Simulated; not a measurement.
**Cost against accuracy in the optics of CaH2O2 (model structure)**

How far do the settings move the optical read-outs of CaH2O2 (model structure)? The cell was made here by substitution or stacking, whether or not such a phase is known.

Method: DFT, PBE, plane-wave PAW, default files, scalar-relativistic, independent-particle optical response without local fields.

### Step 1. Set-up

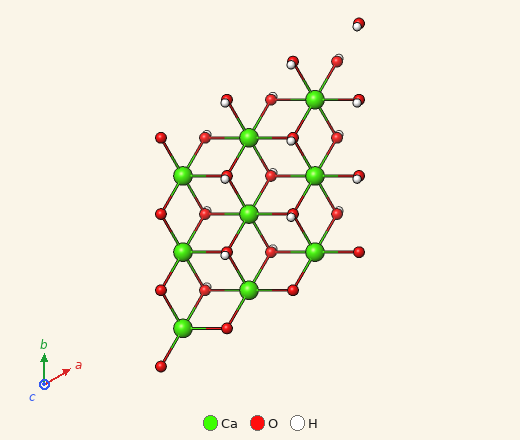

The cell as given, from above (calcium green, oxygen red, hydrogen white). 3×3×1 cells are drawn. Some periodic images of atoms are drawn too.

The cell holds 5 atoms: 1 Ca, 2 O and 2 H. Its edges and angles: a = 3.444 Å, b = 3.444 Å, c = 32.502 Å, α = 90.0°, β = 90.0°, γ = 60.0°. All Mg replaced by Ca in a single layer of MgH2O2. Vacuum lies along c. The height across the vacuum is the one that the program set for its solve, not the one typed.

Structure file:

```cif
data_structure
_symmetry_space_group_name_H-M 'P 1'
_symmetry_Int_Tables_number 1
_cell_length_a 3.4440
_cell_length_b 3.4440
_cell_length_c 32.5021
_cell_angle_alpha 90.000
_cell_angle_beta 90.000
_cell_angle_gamma 60.000
_cell_volume 333.86
loop_
_atom_site_label
_atom_site_type_symbol
_atom_site_fract_x
_atom_site_fract_y
_atom_site_fract_z
_atom_site_occupancy
Ca1 Ca 0.33330 0.33330 0.30732 1
O2 O 0.00000 0.00000 0.34250 1
O3 O 0.66660 0.66660 0.27214 1
H4 H 0.97170 0.97170 0.37425 1
H5 H 0.69490 0.69490 0.24039 1
```

### Step 2. Relaxation

The structure was built or cut out here, so it is relaxed before any spectrum is computed.

This step: DFT, PBE, plane-wave PAW, default files, scalar-relativistic, relaxation.

Contents of input.yaml:

```yaml
crystal:
  lattice:
    - [3.44400597, 0.0, 0.0]
    - [1.72200299, 2.98259666, 0.0]
    - [0.0, 0.0, 19.9770838]
  atoms:
    - { symbol: Ca, position: [0.3333, 0.3333, 0.5] }
    - { symbol: O, position: [0.0, 0.0, 0.55723779] }
    - { symbol: O, position: [0.6666, 0.6666, 0.44276221] }
    - { symbol: H, position: [0.9717, 0.9717, 0.60890099] }
    - { symbol: H, position: [0.6949, 0.6949, 0.39109901] }
  periodic: [true, true, false]
kpoints:
  mp_grid: { grid: [9, 9, 1] }
scf:
  occupations: { method: fermi_dirac, width: 0.05 }
hamiltonian:
  xc: pbe
  pseudopotentials: { kind: paw }
output:
  forces: true
  stress: true
relax:
  f_tol: 0.02
  max_steps: 50
  cell: {}
```

Command:

```console
$ dft run input.yaml --threads 4 --pin off --max-ram 8192MiB --backend cpu --events-out ev --progress --plain --runs-dir out
```

Numbers of over 12 decimals in the logs are rounded to 6 here.

Log:

```text
[...]
cell:  # Å, volume = 370.8076 Å³
    - [3.629492, -0.000107475, 0]
    - [1.814653, 3.143286, 0]
    - [0, 0, 32.502097]
  atoms:
    - { symbol: Ca, position: [0.333300, 0.333300, 0.307320] }
    - { symbol: O, position: [-3.895819920226402e-5, -3.895819920226391e-5, 0.342191] }
    - { symbol: O, position: [0.666639, 0.666639, 0.272449] }
    - { symbol: H, position: [0.999964, 0.999964, 0.371933] }
    - { symbol: H, position: [0.666636, 0.666636, 0.242707] }
[key lines of the parts left out:]
SCF converged after 6 iterations
Free energy (F): -2987.861170 eV
Fermi energy:    -3.025150 eV
P = ½ c Tr σ = 0.0216 N/m
```

It took 14 s on 4 threads of Intel Xeon Platinum 8375C at 2.90GHz (Ice Lake), shared host; peak memory 0.78 GiB.

With the open boundary the program solves in a cell lengthened to 32.5 Å along the normal; volumes below are of that cell.

The steps of the relaxation:

```csv
step,energy less that of the first step (eV),largest force component (eV/Å),volume (Å³)
1,0.0000,3.4733,333.86
2,-0.3607,1.1156,354.12
3,-0.3867,0.4600,366.00
4,-0.3974,0.0391,365.18
5,-0.3986,0.0011,365.10
6*,-0.4313,0.0057,365.10
7,-0.4310,0.0319,369.99
8,-0.4305,0.0015,370.81
9*,-0.4340,0.0009,370.81
```

Relaxation steps marked * repeat the geometry before them on a plane-wave basis chosen anew for their cell, so energy and pressure can jump there.

Forces are held to the 4 operations that the run works with; a distortion that breaks them can't arise in this run.

```csv
cell as run,before,after,change
a (Å),3.444,3.629,+5.4 %
b (Å),3.444,3.629,+5.4 %
```

The atoms that moved most (Å, along periodic axes as changes of fractional coordinates times the final cell, across vacuum about the mean position):

```csv
atom,dx,dy,dz,length
H4,0.154,0.089,-0.075,0.193
H5,-0.154,-0.089,0.075,0.193
O2,0.000,0.000,-0.010,0.010
O3,0.000,0.000,0.010,0.010
```

The relaxation ends with a largest force component of 8.7e-4 eV/Å.

### Step 3. Spectrum

The spectrum is a sum over vertical transitions between filled and empty bands at the fixed density, so many empty bands are needed.

This step: DFT, PBE, plane-wave PAW, default files, scalar-relativistic, independent-particle optical response without local fields.

Contents of input.yaml:

```yaml
crystal:
  lattice:
    - [3.6294924128, -0.0001074754, 0.0]
    - [1.8146531353, 3.143286367, 0.0]
    - [0.0, 0.0, 19.2]
  atoms:
    - { symbol: Ca, position: [0.3333, 0.3333, 0.5] }
    - { symbol: O, position: [-3.89582e-05, -3.89582e-05, 0.5590301059] }
    - { symbol: O, position: [0.6666389582, 0.6666389582, 0.4409698941] }
    - { symbol: H, position: [0.9999637569, 0.9999637569, 0.6093774166] }
    - { symbol: H, position: [0.6666362431, 0.6666362431, 0.3906225834] }
kpoints:
  mp_grid: { grid: [8, 8, 1] }
scf:
  occupations: { method: fixed }
hamiltonian:
  xc: pbe
  pseudopotentials: { kind: paw }
output:
  optics:
    e_range: [0, 15]
    de: 0.05
    sigma: 0.05
    nscf_kmesh: { grid: [12, 12, 1] }
    bands: { spectra_wanted_up_to: 15 }
```

Log:

```text
[...]
Crystal: 5 atoms, lattice volume = 219.048 Å³
Basis set: ecut = 420 eV, 4205 PW (Γ)
Bands: 17, of which v1, the nominal top of the filled ones, is band 12 counted from 1 (11 counted from 0)
[...]
k-points: 21 of 64
[...]
SCF 1 converged in 10 iterations: F = -2987.861409 eV  dr2 = 1.17e-13
[...]
SCF converged after 10 iterations
Free energy (F): -2987.861409 eV
[...]
Fermi energy:    -3.021825 eV
[...]
(head of the table of spectra)
# eps_inf(xx yy zz) = 1.447803 1.447805 1.430399
# eps_inf_bands = all
# eps_inf_summed_bands(xx yy zz) = 1.409749 1.409752 1.403001
# eps_inf_completed(xx yy zz) = 1.447803 1.447805 1.430399
# k_sum = mesh_cells
# eps2_relative_error = 0.0006
# eps_inf_relative_error = 0.0051
# f_sum_n_eff(xx yy zz) = 11.764068 11.762890 13.935824 of n_electrons = 24.000000
# f_sum_n_eff_momentum_only(xx yy zz) = 11.469290 11.468610 13.658448
# n_bands = 53
# n_bands_set_by = photon_energy
# valid_up_to_ev = 20.320114
# evaluated_top_ev = 59.450000
# all_electron_strengths = true
# band_completion = completed
# lanczos_steps = 9
# wanted_up_to_ev = 15.000000
# change_inside_cells = 0.0010 (estimated)
```

The job ended after 15 s (4 threads; peak memory 1.2 GiB).

Read-outs, printed or worked out from the files:

```
static polarisability along x                         : 0.6842 Å
onset (0.5 % absorbance, or the direct gap if higher) : 3.719 eV
strongest absorbance peak                             : 10.74 eV
peak absorbance                                       : 10.75 %
least direct gap on the mesh                          : 3.716 eV
bands summed                                          : 53
spectra valid up to                                   : 20.32 eV
program's estimate of the k-sum error in Im epsilon   : 0.06 %
electrons in the f-sum                                : 11.76
```

The absorbance of the free sheet, E ∥ x or y has structure finer than the step of the table below, so its rows give means over 1 eV, whole bins alone (the curve runs from 0 to 15 eV). Peaks (eV: height): 7.3: 5.85, 7.9: 5.68, 10.2: 10.7, 10.8: 10.7, 11.8: 5.37, 13.2: 4.37, 14.3: 5.81.

Table of absorbance of the free sheet, E ∥ x or y by photon energy; means over each step:

```csv
photon energy (eV),"absorbance of the free sheet, E ∥ x or y (%)"
3,0
4,0.605
5,0.769
6,0.882
7,3.17
8,4.67
9,3.84
10,7.22
11,5.86
12,3.77
13,3.33
14,4.19
```

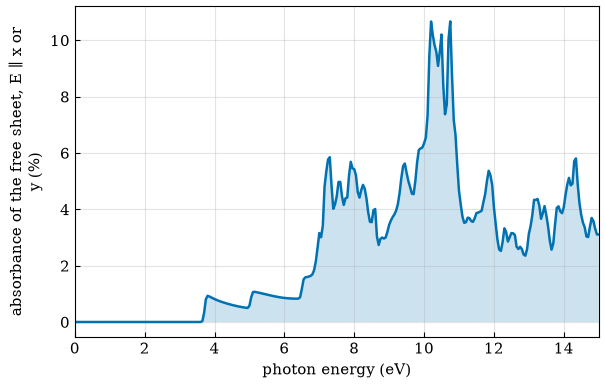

Absorbance of the free sheet, E ∥ x or y, plotted against photon energy.

### Step 4. Open boundary along the normal

A sheet's results per area should not hang on the cell's height; this step tests that.

input.yaml: that of step 3 with these lines changed.

```diff
@@ -11,2 +11,3 @@
     - { symbol: H, position: [0.6666362431, 0.6666362431, 0.3906225834] }
+  periodic: [true, true, false]
 kpoints:
```

Log:

```text
[...]
Crystal: 5 atoms, lattice volume = 367.363 Å³
Basis set: ecut = 420 eV, 7091 PW (Γ)
Bands: 17, of which v1, the nominal top of the filled ones, is band 12 counted from 1 (11 counted from 0)
[...]
k-points: 21 of 64
[...]
SCF 1 converged in 9 iterations: F = -2987.861327 eV  dr2 = 3.94e-12
[...]
SCF converged after 9 iterations
Free energy (F): -2987.861327 eV
[...]
Fermi energy:    -4.922737 eV
[...]
(head of the table of spectra)
# eps_inf(xx yy zz) = 1.266926 1.266927 1.256477
# eps_inf_bands = all
# eps_inf_summed_bands(xx yy zz) = 1.244068 1.244069 1.239963
# eps_inf_completed(xx yy zz) = 1.266926 1.266927 1.256477
# k_sum = mesh_cells
# eps2_relative_error = 0.0005
# eps_inf_relative_error = 0.0059
# f_sum_n_eff(xx yy zz) = 11.726693 11.725254 13.879498 of n_electrons = 24.000000
# f_sum_n_eff_momentum_only(xx yy zz) = 11.436594 11.434376 13.615078
# n_bands = 71
# n_bands_set_by = photon_energy
# valid_up_to_ev = 20.138573
# evaluated_top_ev = 59.400000
# all_electron_strengths = true
# band_completion = completed
# lanczos_steps = 8
# wanted_up_to_ev = 15.000000
# change_inside_cells = 0.0006 (estimated)
```

The job ended after 30 s (4 threads; peak memory 1.7 GiB; 1.9 min of CPU time).

Numbers from this step:

```
static polarisability along x                         : 0.6840 Å
onset (0.5 % absorbance, or the direct gap if higher) : 3.721 eV
strongest absorbance peak                             : 10.73 eV
peak absorbance                                       : 10.89 %
least direct gap on the mesh                          : 3.720 eV
bands summed                                          : 71
spectra valid up to                                   : 20.14 eV
program's estimate of the k-sum error in Im epsilon   : 0.05 %
electrons in the f-sum                                : 11.73
```

The absorbance of the free sheet has structure finer than the step of the table below, so its rows give means over 1 eV, whole bins alone (the curve runs from 0 to 15 eV). Peaks (eV: height): base run 7.3: 5.85, 7.9: 5.68, 10.2: 10.7, 10.8: 10.7, 11.8: 5.37, 13.2: 4.37, 14.3: 5.81; open boundary along the normal 7.2: 5.76, 8.3: 6.11, 10.3: 10.3, 10.8: 10.7, 11.9: 4.94, 14.3: 5.75.

The runs together. Absorbance of the free sheet against photon energy; means over each step:

```csv
photon energy (eV),base run (%),open boundary along the normal (%)
3,0,0
4,0.605,0.610
5,0.769,0.737
6,0.882,1.03
7,3.17,3.04
8,4.67,4.84
9,3.84,3.47
10,7.22,7.36
11,5.86,5.94
12,3.77,3.73
13,3.33,3.09
14,4.19,4.45
```

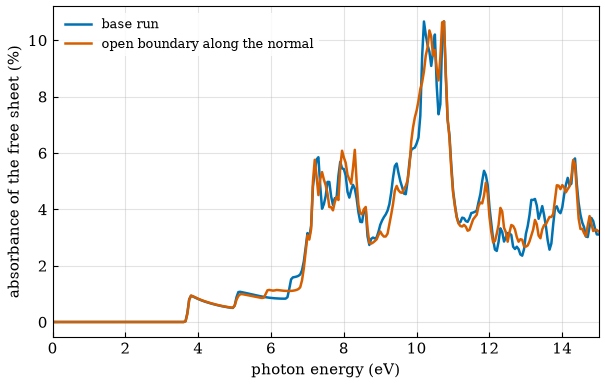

Absorbance of the free sheet, plotted against photon energy.

The static polarisability stays at 0.684 Å, the least direct gap stays at 3.72 eV, the onset stays at 3.72 eV and the strongest peak stays at 10.7 eV, at 2.0 times the base run's time.

### Step 5. Scissors of 1.5 eV

The gap is opened by hand; the transitions move up and the static response falls.

input.yaml: that of step 4 with these lines changed.

```diff
@@ -11,3 +11,2 @@
     - { symbol: H, position: [0.6666362431, 0.6666362431, 0.3906225834] }
-  periodic: [true, true, false]
 kpoints:
@@ -24,2 +23,3 @@
     sigma: 0.05
+    scissors: 1.5
     nscf_kmesh: { grid: [12, 12, 1] }
```

Log:

```text
[...]
Crystal: 5 atoms, lattice volume = 219.048 Å³
Basis set: ecut = 420 eV, 4205 PW (Γ)
Bands: 17, of which v1, the nominal top of the filled ones, is band 12 counted from 1 (11 counted from 0)
[...]
k-points: 21 of 64
[...]
SCF 1 converged in 10 iterations: F = -2987.861409 eV  dr2 = 1.17e-13
[...]
SCF converged after 10 iterations
Free energy (F): -2987.861409 eV
[...]
Fermi energy:    -3.021825 eV
[...]
(head of the table of spectra)
# eps_inf(xx yy zz) = 1.389727 1.389715 1.382809
# eps_inf_bands = all
# eps_inf_summed_bands(xx yy zz) = 1.345661 1.345666 1.345748
# eps_inf_completed(xx yy zz) = 1.389727 1.389715 1.382809
# k_sum = mesh_cells
# eps2_relative_error = 0.0007
# eps_inf_relative_error = 0.0051
# f_sum_n_eff(xx yy zz) = 11.082062 11.081176 13.016440 of n_electrons = 24.000000
# f_sum_n_eff_momentum_only(xx yy zz) = 10.872447 10.872946 12.897668
# n_bands = 46
# n_bands_set_by = photon_energy
# valid_up_to_ev = 19.688818
# evaluated_top_ev = 59.200000
# all_electron_strengths = true
# band_completion = completed
# lanczos_steps = 10
# wanted_up_to_ev = 15.000000
# change_inside_cells = 0.0009 (estimated)
```

Wall time 14 s (4 threads); peak memory 1.1 GiB; 54 s of CPU time.

This step gave:

* static polarisability along x: 0.5955 Å
* onset (0.5 % absorbance, or the direct gap if higher): 5.216 eV
* strongest absorbance peak: 11.71 eV
* peak absorbance: 12.08 %
* least direct gap on the mesh: 5.216 eV
* bands summed: 46
* spectra valid up to: 19.69 eV
* program's estimate of the k-sum error in Im epsilon: 0.07 %
* electrons in the f-sum: 11.08

The absorbance of the free sheet has structure finer than the step of the table below, so its rows give means over 0.5 eV, whole bins alone (the curve runs from 0 to 15 eV). Peaks (eV: height): base run 7.30: 5.85, 7.90: 5.68, 10.20: 10.7, 10.75: 10.7, 11.85: 5.37, 13.25: 4.37, 14.35: 5.81; scissors of 1.5 eV 8.80: 6.96, 9.40: 6.69, 11.70: 12.0, 12.25: 12.0, 13.35: 6.00, 14.75: 4.84.

The runs together. The absorbance of the free sheet by photon energy; means over each step:

```csv
photon energy (eV),base run (%),scissors of 1.5 eV (%)
3.0,0,0
3.5,0.0753,0
4.0,0.811,0
4.5,0.608,0
5.0,0.749,0.105
5.5,0.973,1.11
6.0,0.858,0.810
6.5,1.21,0.969
7.0,3.17,1.23
7.5,4.70,1.07
8.0,4.97,1.48
8.5,3.78,3.82
9.0,3.43,5.58
9.5,4.96,5.85
10.0,7.20,4.41
10.5,9.23,3.97
11.0,5.49,5.70
11.5,3.85,8.18
12.0,3.97,10.4
12.5,2.98,6.19
13.0,3.24,4.33
13.5,3.51,4.45
14.0,4.35,3.32
14.5,4.15,3.60
```

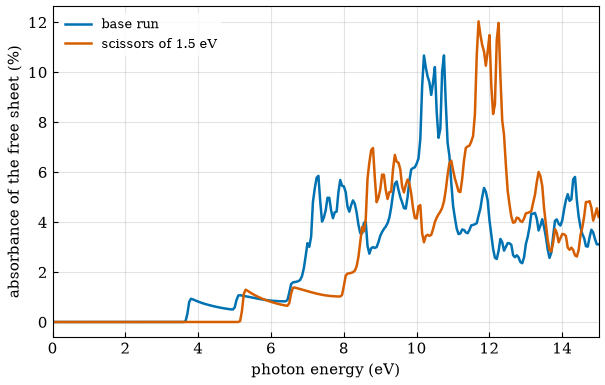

Absorbance of the free sheet, plotted against photon energy.

The static polarisability goes from 0.684 to 0.595 Å, the least direct gap goes from 3.72 to 5.22 eV, the onset goes from 3.72 to 5.22 eV and the strongest peak goes from 10.7 to 11.7 eV, at about the same cost.

### Step 6. A changed input

In this try the input is made faulty on purpose, to show what that does.

input.yaml: that of step 5 with these lines changed.

```diff
@@ -15,2 +15,3 @@
   occupations: { method: fixed }
+  max_iter: 60
 hamiltonian:
@@ -20,6 +21,5 @@
   optics:
-    e_range: [0, 15]
+    e_range: [20, 0]
     de: 0.05
     sigma: 0.05
-    scissors: 1.5
     nscf_kmesh: { grid: [12, 12, 1] }
```

Log:

```text
Error: invalid value for `output.optics.e_range`: [20, 0] eV must be finite with min < max
```

Elapsed: 0.05 s, on 4 threads; peak memory 0.13 GiB.

The run ended with an error.

The program's message: “Error: invalid value for `output.optics.e_range`: [20, 0] eV must be finite with min < max”

The change that led to it: output.optics.e_range = [20, 0].

The base run's input doesn't have this fault.

### Step 7. Cutoff, 600 eV

The plane-wave cutoff bounds the basis of the wave functions.

input.yaml: that of step 6 with these lines changed.

```diff
@@ -15,3 +15,2 @@
   occupations: { method: fixed }
-  max_iter: 60
 hamiltonian:
@@ -19,5 +18,7 @@
   pseudopotentials: { kind: paw }
+basis:
+  ecutwfc: 600
 output:
   optics:
-    e_range: [20, 0]
+    e_range: [0, 15]
     de: 0.05
```

Log:

```text
[...]
Crystal: 5 atoms, lattice volume = 219.048 Å³
Basis set: ecut = 600 eV, 7319 PW (Γ)
Bands: 17, of which v1, the nominal top of the filled ones, is band 12 counted from 1 (11 counted from 0)
[...]
k-points: 21 of 64
[...]
SCF 1 converged in 9 iterations: F = -2987.881979 eV  dr2 = 6.25e-12
[...]
SCF converged after 9 iterations
Free energy (F): -2987.881979 eV
[...]
Fermi energy:    -3.022944 eV
[...]
(head of the table of spectra)
# eps_inf(xx yy zz) = 1.447845 1.447846 1.430494
# eps_inf_bands = all
# eps_inf_summed_bands(xx yy zz) = 1.409834 1.409836 1.403150
# eps_inf_completed(xx yy zz) = 1.447845 1.447846 1.430494
# k_sum = mesh_cells
# eps2_relative_error = 0.0006
# eps_inf_relative_error = 0.0050
# f_sum_n_eff(xx yy zz) = 11.770608 11.769433 13.944033 of n_electrons = 24.000000
# f_sum_n_eff_momentum_only(xx yy zz) = 11.474135 11.473401 13.662179
# n_bands = 53
# n_bands_set_by = photon_energy
# valid_up_to_ev = 20.348239
# evaluated_top_ev = 59.450000
# all_electron_strengths = true
# band_completion = completed
# lanczos_steps = 11
# wanted_up_to_ev = 15.000000
# change_inside_cells = 0.0009 (estimated)
```

Elapsed: 25 s, on 4 threads; peak memory 1.5 GiB; 96 s of CPU time.

Numbers from this step:

| Quantity | Value |
| --- | --- |
| static polarisability along x | 0.6843 Å |
| onset (0.5 % absorbance, or the direct gap if higher) | 3.720 eV |
| strongest absorbance peak | 10.22 eV |
| peak absorbance | 10.78 % |
| least direct gap on the mesh | 3.718 eV |
| bands summed | 53 |
| spectra valid up to | 20.35 eV |
| program's estimate of the k-sum error in Im epsilon | 0.06 % |
| electrons in the f-sum | 11.77 |

The absorbance of the free sheet has structure finer than the step of the table below, so its rows give means over 0.5 eV, whole bins alone (the curve runs from 0 to 15 eV). Peaks (eV: height): base run 7.30: 5.85, 7.90: 5.68, 10.20: 10.7, 10.75: 10.7, 11.85: 5.37, 13.25: 4.37, 14.35: 5.81; cutoff, 600 eV 7.30: 5.84, 7.90: 5.73, 10.20: 10.7, 10.75: 10.7, 11.85: 5.45, 13.20: 4.4, 14.35: 5.80.

The runs together. Table of absorbance of the free sheet by photon energy; means over each step:

```csv
photon energy (eV),base run (%),"cutoff, 600 eV (%)"
3.0,0,0
3.5,0.0753,0.0725
4.0,0.811,0.815
4.5,0.608,0.612
5.0,0.749,0.733
5.5,0.973,0.986
6.0,0.858,0.867
6.5,1.21,1.19
7.0,3.17,3.17
7.5,4.70,4.71
8.0,4.97,4.98
8.5,3.78,3.76
9.0,3.43,3.41
9.5,4.96,4.98
10.0,7.20,7.20
10.5,9.23,9.24
11.0,5.49,5.48
11.5,3.85,3.85
12.0,3.97,3.99
12.5,2.98,2.97
13.0,3.24,3.23
13.5,3.51,3.53
14.0,4.35,4.36
14.5,4.15,4.15
```

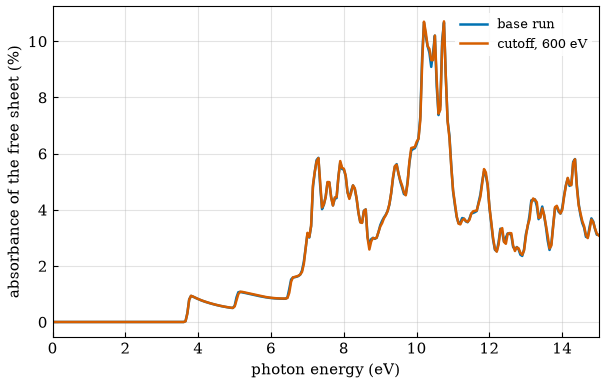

Absorbance of the free sheet, plotted against photon energy.

The static polarisability stays at 0.684 Å, the least direct gap stays at 3.72 eV, the onset stays at 3.72 eV and the strongest peak goes from 10.7 to 10.2 eV, at 1.6 times the base run's time.

(Continued in part 2 of 2.)

[Logs are printed without paths, hosts, clocks, repeated set-up lines and the standing remarks that a program may print on its own settings, such as how far it seeks lower states.]

[Hosts, paths, dates, database ids (printed as entryN), source tags and the programs' standing remarks are cut or masked in the printed files.]
